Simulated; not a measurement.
# Infrared spectrum of KCl from first principles

KCl (space group Pm3̄m, No. 221), with a = 3.635 Å. The modes were computed with LDA by linear response (a plane-wave cutoff of 980 eV and 6 × 6 × 6 k-points). Each line is drawn with a width of 10 cm⁻¹, chosen for the plot; the lines are those of transverse modes, and the longitudinal ones of polar modes lie higher.

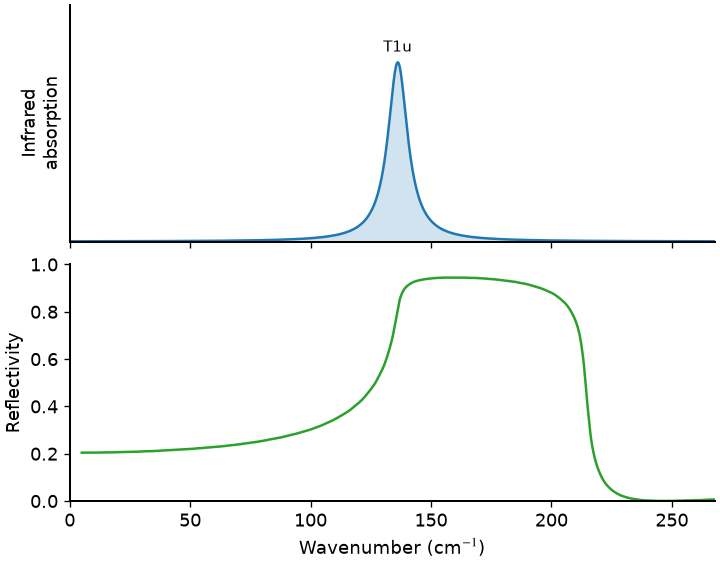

With two atoms in the primitive cell there are 3 optical modes. The two transverse ones lie at 136.2 cm⁻¹; the longitudinal one is lifted by its electric field. No mode appears in both spectra, as must be in a crystal with inversion symmetry. The vibrations raise the dielectric constant from 2.83 (electrons alone) to 7.00. By the Lyddane–Sachs–Teller relation the longitudinal partner of the single infrared mode then lies at 214 cm⁻¹. More than 80 % of the light is reflected from about 135 to 210 cm⁻¹: the reststrahlen band. The reflectivity treats each mode as an oscillator whose damping is assumed to be 2 % of its frequency.

This is not the usual form of KCl, which has the space group Fm3̄m.

Cost of the run (DFPT phonons and Raman tensors, LDA, KCl, 2 atoms, k-mesh 6×6×6, cutoff 979.6 eV): 61 s of wall time on 2 threads of Intel Xeon Platinum 8375C at 2.90GHz (Ice Lake), shared host.
